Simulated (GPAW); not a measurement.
# O K edge of KBiO3 (Pm-3m): cell size and cost

How large a supercell does the O K edge of KBiO3 (Pm-3m) need, and what does it cost? The absorber has 2 Bi at 2.14 Å (linear, site symmetry 4/mmm).

The runs were made apart and are set side by side; the one with the holes farthest apart serves as the reference. All curves get a further Gaussian of 1.5 eV full width, so that line shapes and meshes matter less.

### Step 1. Cost and result by level

| run | hole distance (Å) | k mesh | core time | raw zero (eV) | zero less the added terms (eV) | r.m.s. from the reference after the best shift (%) |
| --- | --- | --- | --- | --- | --- | --- |
| GPAW LDA, 10 atoms | 6.1 | 5×5×5 | 7.9 min | 531.6 | 522.8 | 4 |
| GPAW LDA, 20 atoms | 7.4 | 5×5×5 | 47 min | 531.4 | 522.6 | - |

Times are from shared hosts. The zero: total-energy differences, less 8.8 eV, the free-atom term for the hole's spin; LDA puts this hole about 4 eV below PBE, itself good to a few eV.

```
E (eV)  GPAW LDA, 10 atoms  GPAW LDA, 20 atoms
  -2.0                0.01                0.00
  -0.5                0.39                0.20
   1.0                0.80                0.91
   2.5                0.43                0.41
   4.0                0.19                0.14
   5.5                1.47                1.25
   7.0                2.36                2.42
   8.5                2.08                2.24
  10.0                1.33                1.34
  11.5                0.90                0.91
  13.0                0.52                0.59
  14.5                0.31                0.33
  16.0                0.59                0.55
  17.5                0.94                0.90
  19.0                1.04                1.02
  20.5                0.75                0.83
  22.0                0.61                0.66
  23.5                0.73                0.73
  25.0                1.02                0.96
  26.5                1.36                1.27
  28.0                1.48                1.48
  29.5                1.38                1.49
  31.0                1.21                1.32
```

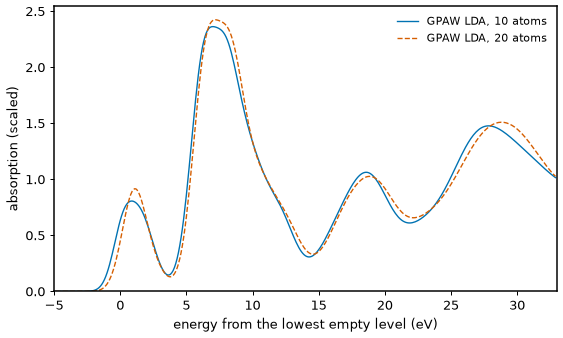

The spectra after the common broadening.

### Step 2. Reading

The smallest cell differs from the reference by 4 % r.m.s. after a shift of 0.2 eV at 0.17 of its cost, so it already gives the shape. Its highest intensity below 16 eV lies at 7.0 eV against 7.2 eV. Whether the reference itself is converged wasn't tested.

 Lifetime broadening is put in by hand, and intensities beyond about 20 eV depend on it. Meshes are coarse enough for small ripples in KBiO3 (Pm-3m). No gap over 0.35 eV is found on the unit cell's mesh (right for a metal, a fault of the functional for a small-gap or correlated insulator) in KBiO3 (Pm-3m) and KBiO3 (Pm-3m). Some cells keep the holes under 6.5 Å apart, so shapes are probably not fully converged. The structures are entries of the Materials Project (computed), used as given.

Measured cost of this study's runs, whether or not they are used above (GPAW, LDA, KBiO3, cutoff 500 eV), on shared hosts:

| run | atoms | k-mesh | spectrum's k-mesh | empty bands | core hole | hardware | wall time |
| --- | --- | --- | --- | --- | --- | --- | --- |
| SCF | 5 | 6×6×6 | – | – | – | 4 MPI ranks of Arm Neoverse V2 | 12 s |
| SCF | 20 | 4×4×4 | – | – | – | 4 MPI ranks of Arm Neoverse V2 | 2.1 min |
| core-level spectrum | 20 | 4×4×4 | 5×5×5 | 189 | XCH | 4 MPI ranks of Arm Neoverse V2 | 12 min |
| SCF | 5 | 6×6×6 | – | – | – | 2 MPI ranks of Arm Neoverse V1 | 27 s |
| SCF | 10 | 4×4×4 | – | – | – | 2 MPI ranks of Arm Neoverse V1 | 43 s |
| core-level spectrum | 10 | 4×4×4 | 5×5×5 | 96 | XCH | 2 MPI ranks of Arm Neoverse V1 | 4 min |

[Logs are printed without paths, hosts, clocks, repeated set-up lines and the standing remarks that a program may print on its own settings, such as how far it seeks lower states.]

[Hosts, paths, dates, database ids (printed as entryN), source tags and the programs' standing remarks are cut or masked in the printed files.]
